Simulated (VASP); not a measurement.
# BaTiO₃: electron bands, by element

BaTiO₃, tetragonal, space group P4mm (No. 99), a = 3.999 Å and c = 4.217 Å. Calculated in VASP with the PBE functional and spin–orbit coupling (6 × 6 × 5 k-points). The size of the dots shows how much of each state lies on each element, as shares of the weight projected on atoms.

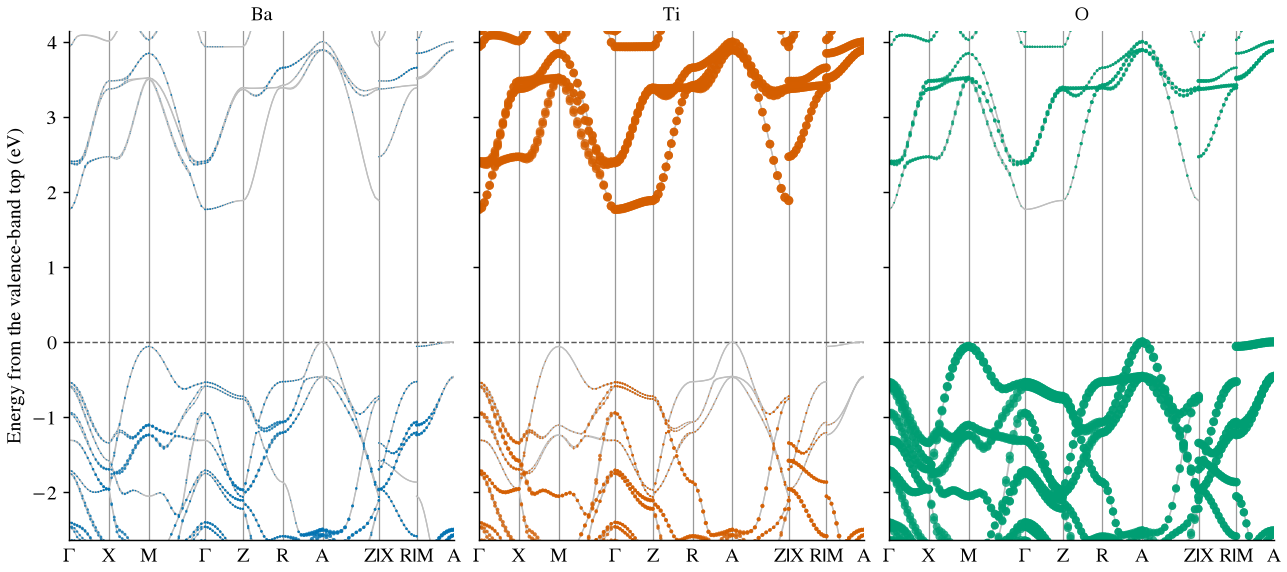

At the valence-band top, at A, nearly all of the weight lies on O. At the conduction-band bottom, at Γ, 97 % of the weight lies on Ti and 3 % on Ba. On the lines shown, the highest filled state is at A, the lowest empty one at Γ. The gap between them is 1.76 eV and indirect; the smallest vertical gap is 2.30 eV, at Γ. PBE as a rule gives too small a gap, so the measured one is probably larger.

The run (VASP, SCF and bands, PBE, spin-orbit, BaTiO3, 5 atoms, k-mesh 6×6×5, cutoff 520 eV) took 2.2 min on 4 MPI ranks of Intel Xeon 6975P-C (Granite Rapids), shared host.
